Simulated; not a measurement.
# Formation energy of V_Mg in MgO

A Mg vacancy (V_Mg) in MgO (Fm3̄m), in a supercell of 64 atoms. The total energies were computed with r²SCAN. Zero on the horizontal axis is the valence edge.

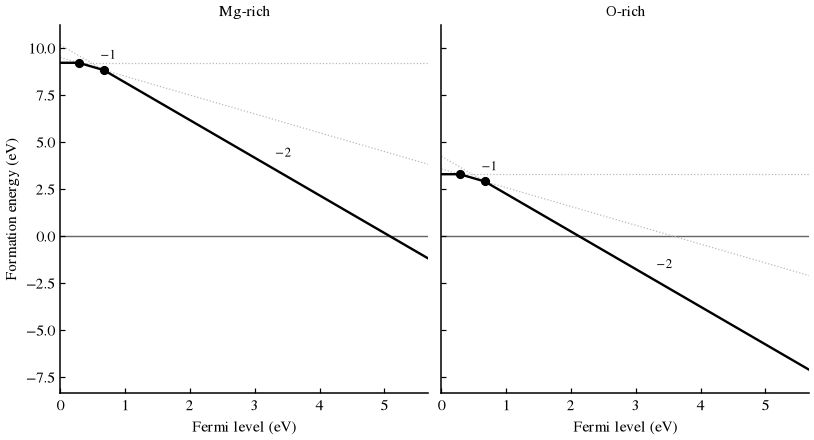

As the Fermi level rises through the gap, the lowest state goes 0 → −1 → −2. The transition levels are ε(0/−1) = 0.28 eV and ε(−1/−2) = 0.67 eV, counted from the valence edge. Going from Mg-rich to O-rich conditions lowers all formation energies by 5.92 eV and leaves the transition levels where they are. Dotted lines continue the other charge states. Under Mg-rich and O-rich conditions the energy falls below zero for some positions of the Fermi level, where the crystal would take up the defect by itself. Compounds other than the host aren't considered in these limits. Charge states from +1 to −2 were run. In charge state +1 carriers would sit in a band of the host, so it is left out. The corrections for finite cell size reach 1.42 eV. The gap is 5.68 eV in r²SCAN, as a rule still less than the measured one.

Measured cost of this study's runs, whether or not they are used above, all on 4 threads of Arm Neoverse V2, shared host:

| run | level | formula | atoms | charge | k-mesh | cutoff | runs | wall time |
| --- | --- | --- | --- | --- | --- | --- | --- | --- |
| relaxation of atoms | r2SCAN | Mg31O32 | 63 | -2 | 1×1×1 | 500 eV | 1 | 59 s |
| relaxation of atoms | r2SCAN, spin-polarised | Mg31O32 | 63 | -1 | 1×1×1 | 500 eV | 1 | 6.8 min |
| relaxation of atoms | r2SCAN | Mg31O32 | 63 | 0 | 1×1×1 | 500 eV | 1 | 2.1 min |
| relaxation of atoms | r2SCAN, spin-polarised | Mg31O32 | 63 | +1 | 1×1×1 | 500 eV | 1 | 6.1 min |
| relaxation of atoms | r2SCAN, spin-polarised | Mg31O32 | 63 | 0 | 1×1×1 | 500 eV | 1 | 4.9 min |
| SCF and bands | r2SCAN | MgO | 8 | 0 | 2×2×2 | 500 eV | 1 | 4.1 s |
| SCF, from a saved state | r2SCAN | Mg31O32 | 63 | -2 | 2×2×2 | 500 eV | 1 | 67 s |
| SCF, from a saved state | r2SCAN | Mg31O32 | 63 | 0 | 2×2×2 | 500 eV | 4 | 99 s to 2 min each |
| SCF and fields at the nuclei, from a saved state | r2SCAN, spin-polarised | Mg31O32 | 63 | -1 | 2×2×2 | 500 eV | 1 | 5.5 min |
| SCF and fields at the nuclei, from a saved state | r2SCAN, spin-polarised | Mg31O32 | 63 | +1 | 2×2×2 | 500 eV | 1 | 4.8 min |
| SCF and fields at the nuclei, from a saved state | r2SCAN, spin-polarised | Mg31O32 | 63 | 0 | 2×2×2 | 500 eV | 1 | 3.7 min |
| SCF and bands | r2SCAN | MgO | 8 | 0 | 4×4×4 | 500 eV | 1 | 2.6 s |
| place-levels (post-processing) | r2SCAN | Mg31O32 | 63 | 0 | – | – | 1 | 0.49 s |

Each time is that of one step. Some steps read the files of earlier runs, which need not all be listed here.
